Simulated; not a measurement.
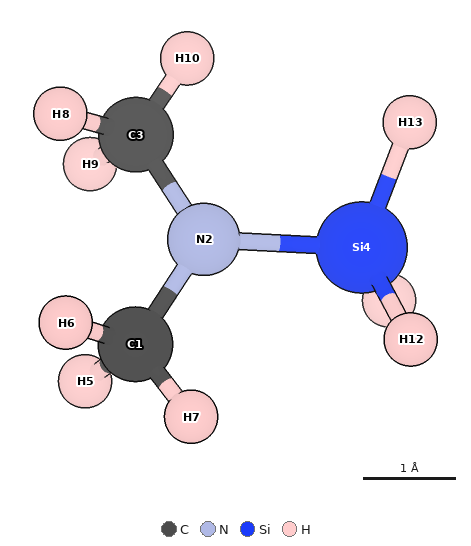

Fig. 1: The input geometry (ball-and-stick view, seen at a tilt; atoms are numbered from 1 in the order of the input). Bond lengths as drawn: C–H 1.02 to 1.15 Å, C–N 1.40 to 1.47 Å, H–Si 1.48 to 1.49 Å and N–Si 1.79 Å.

# C₂H₉NSi: single-point calculation

System: C₂H₉NSi, multiplicity 7.
Method: UKS PBE-d3bj/aug-cc-pVTZ.

Some settings of this run were made unusual or wrong on purpose. The geometry was changed on purpose from one at this level: PBE0-D4/def2-TZVP. Figures and captions count atoms from 1; the log counts them from 0 in places.

The input
```yaml
crystal:
  periodic: [false, false, false]
  atoms:
    - {symbol: C, position_ang: [-0.851654, 1.035064, -0.554100]}
    - {symbol: N, position_ang: [-0.090714, 0.133475, 0.200971]}
    - {symbol: C, position_ang: [1.267799, 0.563825, 0.544217]}
    - {symbol: Si, position_ang: [-0.365237, -1.634232, 0.111682]}
    - {symbol: H, position_ang: [-0.381258, 1.309263, -1.548656]}
    - {symbol: H, position_ang: [-0.950128, 1.968767, -0.000392]}
    - {symbol: H, position_ang: [-1.856950, 0.664386, -0.737346]}
    - {symbol: H, position_ang: [1.191727, 1.555024, 1.072872]}
    - {symbol: H, position_ang: [1.834493, 0.759028, -0.437541]}
    - {symbol: H, position_ang: [1.806156, -0.102978, 1.106329]}
    - {symbol: H, position_ang: [0.019327, -2.284931, -1.166603]}
    - {symbol: H, position_ang: [-1.850869, -1.745576, 0.130856]}
    - {symbol: H, position_ang: [0.344281, -2.215413, 1.271976]}
basis:
  gaussian: {orbitals: aug-cc-pVTZ, final_grid: {core_spheres: 5, valence_spheres: 4, degree: 11}}
magnetization: {spin_polarized: true, initial_magnetization: 6}
hamiltonian: {xc: {name: PBE}, dispersion: d3bj, pseudopotentials: {relativity: none}}
output: {forces: true}
```

Hardware: 4 threads of INTEL XEON PLATINUM @ 2.10GHz, 23 GiB of memory available, shared host.

Launched with:
```bash
dft run in.yaml --threads 4 --pin off --events-out ev --progress --plain --max-ram 10444MiB
```

What the program printed
```
Functional definition: PBE
  name "PBE"
  cite "Perdew, Burke & Ernzerhof, Phys. Rev. Lett. 77, 3865 (1996) doi:10.1103/PhysRevLett.77.3865"
  parent pbe
  parameter kappa = 0.804
  parameter beta = 0.06672455060314922
  exchange = pbe_x(kappa = kappa, mu = beta*pi^2/3)
  correlation = pbe_c(beta = beta)
1509 factors; their error is unknown
mean field evaluation 1: about -11531.6246 eV, gradient 7.1e1 eV
mean field evaluation 2: about -11209.9386 eV, gradient 2.1e2 eV
mean field evaluation 4: about -11517.8771 eV, gradient 6.2e1 eV
mean field evaluation 8: about -11560.7190 eV, gradient 4.1e0 eV
mean field evaluation 16: about -11560.8636 eV, gradient 1.5e-1 eV
mean field evaluation 32: about -11558.8792 eV, gradient 8.7e0 eV
mean field evaluation 64: about -11560.7776 eV, gradient 1.2e0 eV
mean field evaluation 96: about -11559.5988 eV, gradient 2.6e0 eV
mean field -11560.86389726 eV, -424.8539119893 hartree, gradient 8.9e-6 eV, S^2 12.006903; 10 other end points of the search recorded, 0 dependent functions left out
the calculation of the forces begins
reference -11560.86397698 eV, -424.8539149189 hartree; 24, 18 occupied and 371, 377 virtual orbitals, 1509 factors
Total energy: -11561.12520242 eV, -424.8635147768 hartree
Atom 0 at    -0.851654     1.035064    -0.554100 Å, force    -0.477488     0.648931    -0.483759 eV/Å
Atom 1 at    -0.090714     0.133475     0.200971 Å, force     2.132590     3.031910     0.029071 eV/Å
Atom 2 at     1.267799     0.563825     0.544217 Å, force    -1.641270     2.702741    -2.114181 eV/Å
Atom 3 at    -0.365237    -1.634232     0.111682 Å, force     1.676167     0.072252    -0.870913 eV/Å
Atom 4 at    -0.381258     1.309263    -1.548656 Å, force    -0.083562    -0.321945     0.498867 eV/Å
Atom 5 at    -0.950128     1.968767    -0.000392 Å, force    -0.004905     1.035827     0.268236 eV/Å
Atom 6 at    -1.856950     0.664386    -0.737346 Å, force    -0.425044    -0.378706    -0.285788 eV/Å
Atom 7 at     1.191727     1.555024     1.072872 Å, force     0.216516    -0.273976    -0.292411 eV/Å
Atom 8 at     1.834493     0.759028    -0.437541 Å, force    -0.522930    -0.146018     0.849431 eV/Å
Atom 9 at     1.806156    -0.102978     1.106329 Å, force     1.243727    -2.192045     1.581735 eV/Å
Atom 10 at     0.019327    -2.284931    -1.166603 Å, force    -0.822833    -1.293670    -2.489948 eV/Å
Atom 11 at    -1.850869    -1.745576     0.130856 Å, force    -3.508881    -0.813254    -1.046949 eV/Å
Atom 12 at     0.344281    -2.215413     1.271976 Å, force     2.217912    -2.072047     4.356610 eV/Å
Dipole moment:     0.159567     0.870747     0.119142 e Å
```

What the run reported

| quantity | value |
| --- | --- |
| outcome | converged |
| total energy | −11561.1252 eV |
| mean-field energy | −11560.8640 eV |
| dispersion energy | −0.2612 eV |
| ⟨S²⟩ | 12.007 |
| SCF solution under orbital rotations | stable |
| largest force (length of the vector) | 5.310 eV/Å |
| dipole moment | 4.29 D |
| wall time | 44 s (CPU time 2.6 min) |
| peak memory | 2.6 GiB |

Diagnosis

A setting was made wrong on purpose: spin. The program still converged; that alone doesn't make its numbers results for the intended system.

Hardware used: 4 threads of Intel Xeon Platinum 8581C. The machine was shared, and the program was a development build.
